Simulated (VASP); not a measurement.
# Which axis? Three views of Li₂CoCl₄

Li₂CoCl₄, orthorhombic, space group Cmmm (No. 65), a = 7.012 Å, b = 9.898 Å and c = 3.418 Å. The picture shows the structure after relaxing cell and atoms with LDA in VASP.

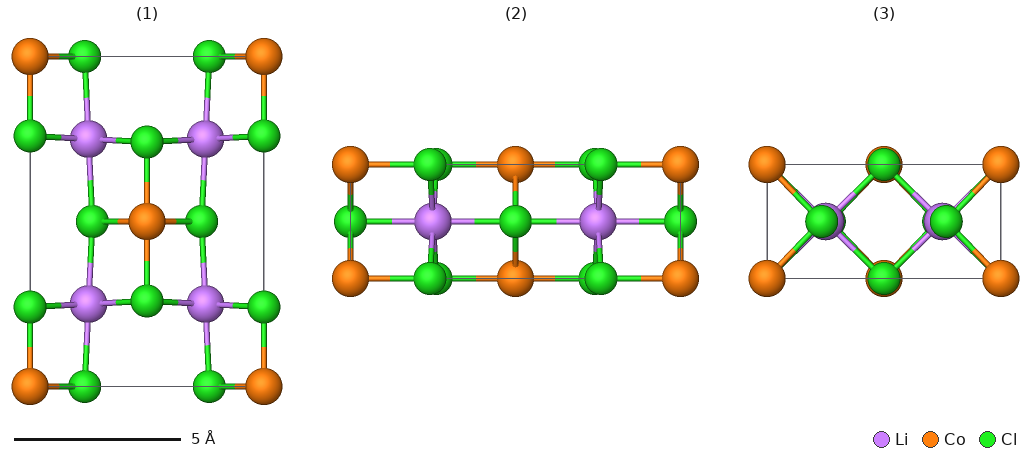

**Panel (1) looks down which axis?** Down c: its outline is spanned by a and b (7.01 by 9.90 Å), which the scale bar confirms.

**Panel (2) looks down which axis?** Down a: its outline is spanned by b and c (9.90 by 3.42 Å), which the scale bar confirms.

**Panel (3) looks down which axis?** Down b: its outline is spanned by a and c (7.01 by 3.42 Å), which the scale bar confirms.

Atoms that lie behind one another merge in such a view: the 32 balls drawn show at 19 places down a, 12 places down b and 21 places down c.

Cost of the run (VASP, cell relaxation, LDA, spin-polarised, Li2CoCl4, 7 atoms, k-mesh 4×4×6, cutoff 700 eV): 6.5 min of wall time on 8 MPI ranks of Intel Xeon 6975P-C (Granite Rapids), shared host.
